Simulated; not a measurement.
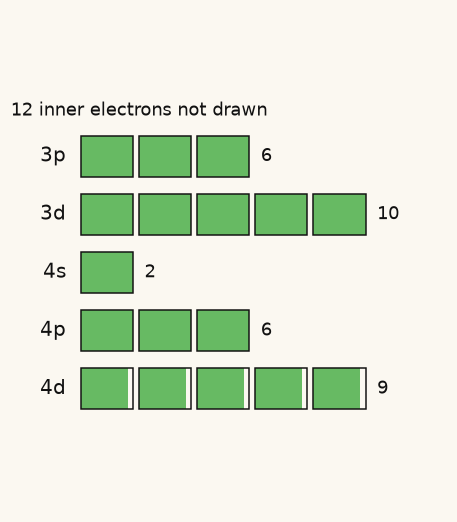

Figure 1. The outer shells as the input fills them: a box for each of the 2l + 1 orbitals, shaded by the share of the shell that is filled, with the electron count at the right.

# In⁴⁺: atomic calculation

System: the indium ion In⁴⁺ in the configuration [Kr] 4d9 (high spin).
Method: scalar-relativistic Kohn-Sham, MS2 meta-GGA, spin-polarised, spherical densities, finite nucleus (the in-house radial solver).

**Key numbers**

| quantity | value |
| --- | --- |
| outcome | converged |
| total energy | −5877.4191 hartree |
| kinetic energy | 6126.2749 hartree |
| electron–nucleus energy | −14131.1266 hartree |
| Hartree energy | 2285.3205 hartree |
| exchange–correlation energy | −157.887933 hartree |
| radius at density 0.001 e/bohr³ | 2.80 bohr |
| SCF iterations | 10 |
| hardware | 1 CPU thread, shared host |

**Input**
```
Z 49
configuration [Kr] 4d9
relativity scalar-relativistic
functional ms2,regtpss
spin polarised
nucleus finite rms 4.6156 fm
c 137.035999084
```

Energies in input and log are in hartree, lengths in bohr (the nuclear radius in fm).

**The program's output**
```
1s      1   1.0000       -1022.86000319
2s      1   1.0000        -154.94644969
2p      1   3.0000        -139.07759942
3s      1   1.0000         -31.04105547
3p      1   3.0000         -25.80563504
3d      1   5.0000         -17.74770786
4s      1   1.0000          -6.27639035
4p      1   3.0000          -4.70508586
4d      1   5.0000          -2.41314319
1s      2   1.0000       -1022.85964808
2s      2   1.0000        -154.93983286
2p      2   3.0000        -139.07173815
3s      2   1.0000         -31.03990700
3p      2   3.0000         -25.80223847
3d      2   5.0000         -17.73908802
4s      2   1.0000          -6.23504076
4p      2   3.0000          -4.66362586
4d      2   4.0000          -2.37529929
Etot -5877.419107949954
Ekin 6126.2748836642295
Encl -14131.126572751278
Eh 2285.3205144383637
Exc -157.8879333012694
err 4.85671805752683e-06
it 10
```

**Orbitals**

| orbital | occupation | energy (eV) | ⟨r⟩ (bohr) | outer maximum (bohr) |
| --- | --- | --- | --- | --- |
| 1s up | 1 | −27833.4 | 0.02970 | 0.0192 |
| 1s down | 1 | −27833.4 | 0.02970 | 0.0192 |
| 2s up | 1 | −4216.3 | 0.1284 | 0.108 |
| 2s down | 1 | −4216.1 | 0.1284 | 0.108 |
| 2p up | 3 | −3784.5 | 0.1122 | 0.0870 |
| 2p down | 3 | −3784.3 | 0.1122 | 0.0870 |
| 3s up | 1 | −844.670 | 0.3476 | 0.315 |
| 3s down | 1 | −844.639 | 0.3476 | 0.315 |
| 3p up | 3 | −702.207 | 0.3466 | 0.309 |
| 3p down | 3 | −702.115 | 0.3466 | 0.309 |
| 3d up | 5 | −482.940 | 0.3244 | 0.259 |
| 3d down | 5 | −482.705 | 0.3244 | 0.259 |
| 4s up | 1 | −170.789 | 0.8456 | 0.771 |
| 4s down | 1 | −169.664 | 0.8452 | 0.770 |
| 4p up | 3 | −128.032 | 0.9128 | 0.816 |
| 4p down | 3 | −126.904 | 0.9128 | 0.815 |
| 4d up | 5 | −65.665 | 1.105 | 0.917 |
| 4d down | 4 | −64.635 | 1.109 | 0.917 |

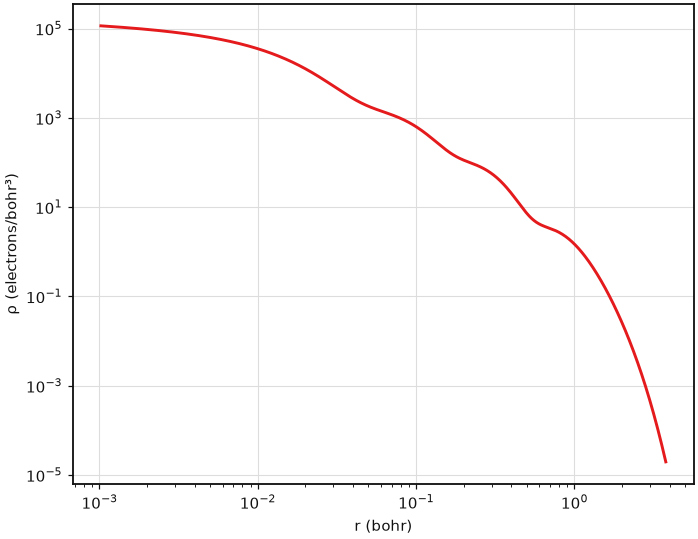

Figure 2. The electron density ρ(r) on a logarithmic scale. The density falls from 120000 electrons/bohr³ at the inner end (r = 0.0010 bohr) to 0.001 at r = 2.80 bohr, a common measure of the size of an atom or ion. The steps in the slope mark the shells; the radial density has its minima at 0.041, 0.18 and 0.60 bohr.

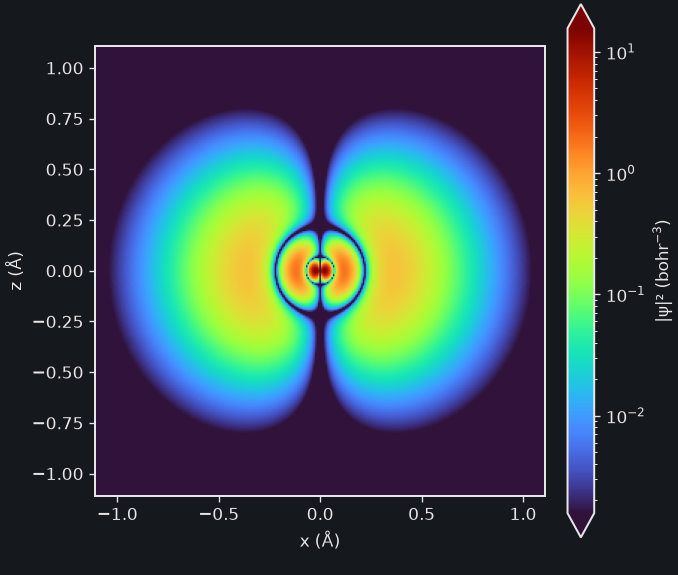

Figure 3. The 4p(x) orbital of down spin. In the xz plane through the nucleus, the colour gives |ψ|² on a logarithmic scale. (1 bohr = 0.529 Å.) The radial function comes from the spherical calculation and is multiplied by a real spherical harmonic; the overall sign is chosen so that the largest lobe of P(r) is positive; at the scalar-relativistic level it is the large component. It has the nodal plane yz and 2 radial nodes, at r = 0.133 and 0.418 bohr. The outermost maximum of P² lies at 0.815 bohr, ⟨r⟩ = 0.913 bohr, 90 % of the charge lies within 1.34 bohr, and the eigenvalue is −126.9 eV, with 3 electrons in the shell for this spin.

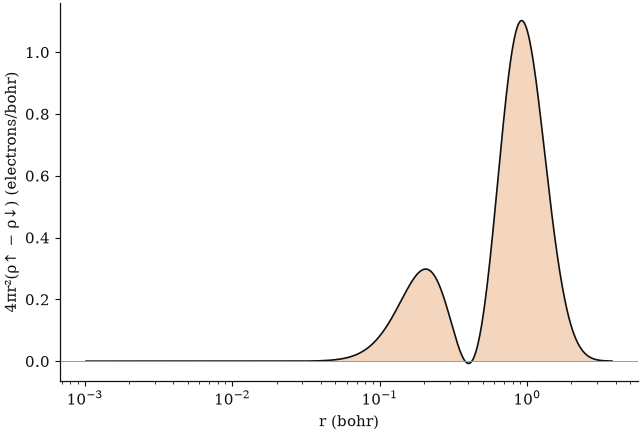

Figure 4. The radial spin density. The curve integrates to 1 unpaired electron, held by 4d (+1). Its largest value, 1.10 electrons/bohr, lies near r = 0.92 bohr. Regions of the opposite sign are negligible.

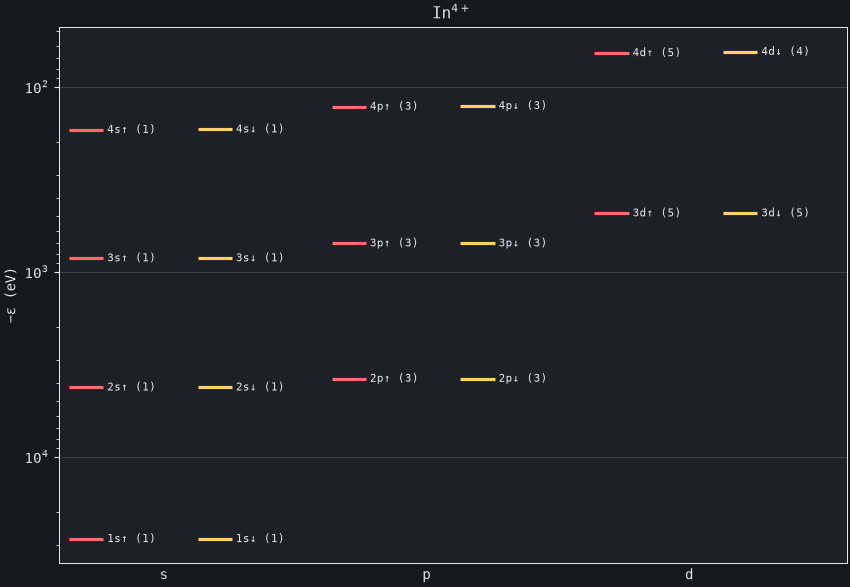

Figure 5. All occupied levels, on a logarithmic scale of binding energy, are drawn (occupations in brackets, up spins at the left of each column and down spins at the right). The highest occupied level is 4d down at −64.6 eV. The highest 4 occupied levels, from the top down, are 4d down (−64.6 eV), 4d up (−65.7 eV), 4p down (−126.9 eV), 4p up (−128.0 eV). The largest exchange splitting (down less up) among the shells drawn in both spins is that of 4p, 1.13 eV. The semi-empirical ionisation energy (NIST) is 69.3 eV; minus the highest level, 64.6 eV, lies 6.7 % below it.

Run time: the run behind this took 0.13 s of wall time on one thread (processor not recorded).
